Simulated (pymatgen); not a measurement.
# MgSe seen with X-rays and with neutrons

MgSe, cubic, space group F4̄3m (No. 216), with a = 5.938 Å (computed by DFT). The two patterns below are simulations from the same structure, for Ag Kα radiation (0.5609 Å) and neutrons of 1 Å (without magnetic scattering). The axis Q = 4π sin θ/λ doesn’t depend on the wavelength, so lines of the same planes stand at the same place.

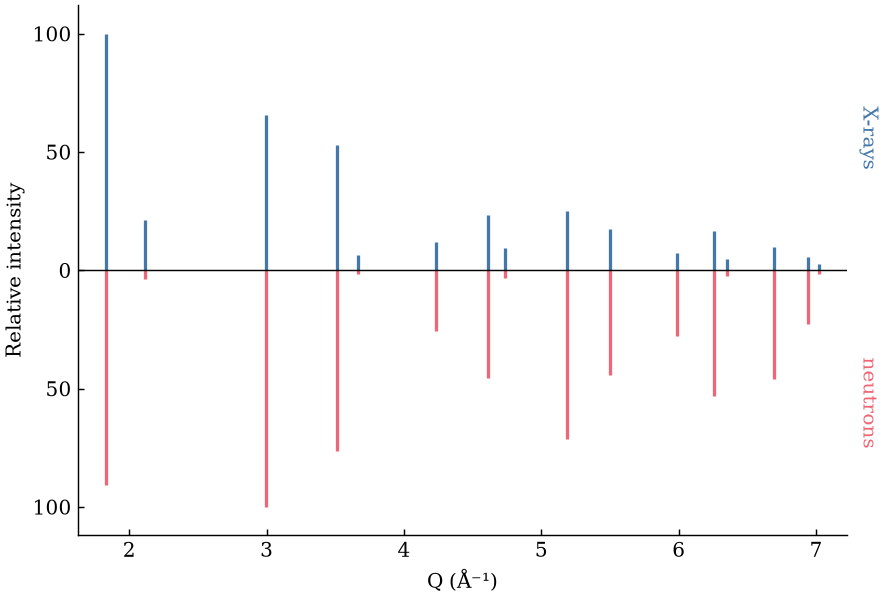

In the range that both cover, (111) (d = 3.428 Å) is the strongest line with X-rays and (220) (d = 2.099 Å) with neutrons. (422) goes from 25 % with X-rays to 71 % with neutrons. X-rays scatter from electrons, so Se with 34 of them outweighs Mg with 12, and the atoms' scattering falls off towards high Q. Neutrons scatter from nuclei, without such a fall-off, and with scattering lengths that have nothing to do with the number of electrons: 8.0 fm for Se and 5.4 fm for Mg. Both patterns are scaled to their strongest line in the range shown; lines under about 1 % are missing. MgSe normally takes another structure (Fm3̄m).

What the underlying runs cost (pymatgen, MgSe), all on 1 thread of AMD EPYC 9R45 (Zen 5), shared host:

| run | wall time |
| --- | --- |
| X-ray powder pattern | 1.2 s |
| neutron powder pattern | 1.3 s |
